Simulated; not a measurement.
# ε₂ of GeS: r²SCAN, LDA and PBEsol compared

GeS, orthorhombic, space group Pnma (No. 62); a = 10.481 Å, b = 3.646 Å and c = 4.299 Å. The same cell was run with r²SCAN, LDA and PBEsol on 4 × 8 × 6 k-points with the bands interpolated in between, for independent particles. The plot shows ε₂ for a field along the crystal's 4.30 Å period.

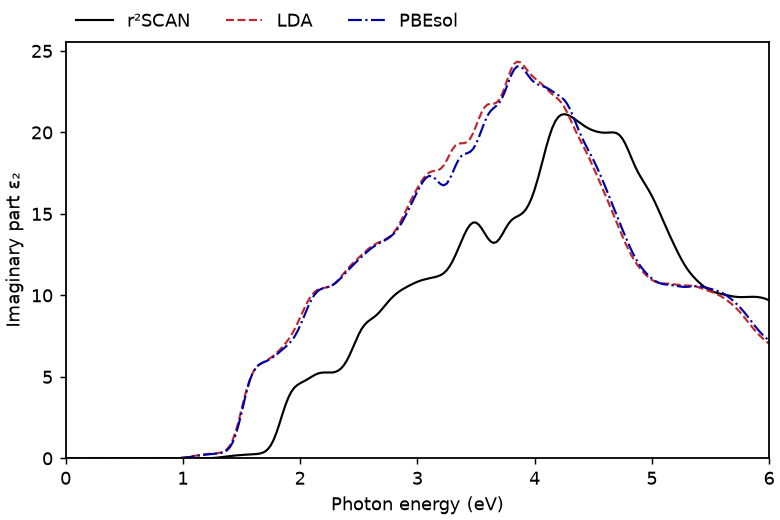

```
functional  smallest vertical gap (eV)  ε∞, field along the crystal's 4.30 Å period
    r²SCAN                        1.31                                        11.76
       LDA                        1.04                                        14.51
    PBEsol                        1.05                                        14.40
```

r²SCAN opens the widest vertical gap, 1.31 eV, 0.27 eV more than LDA, and has the lowest ε∞. The attraction between electron and hole is left out; it would move strength to lower energies. Local fields are left out. All of these functionals as a rule give too small a gap.

Unless a measurement is named, the values are calculated.

Wall times of the underlying runs (SCF, optical response and bands, GeS, 8 atoms, k-mesh 2×6×5, dense mesh 4×8×6), all on 4 threads of AMD EPYC 9R45 (Zen 5), shared host:

| level | cutoff | wall time |
| --- | --- | --- |
| PBEsol | 420 eV | 30 s |
| LDA | 420 eV | 30 s |
| r2SCAN | 500 eV | 48 s |
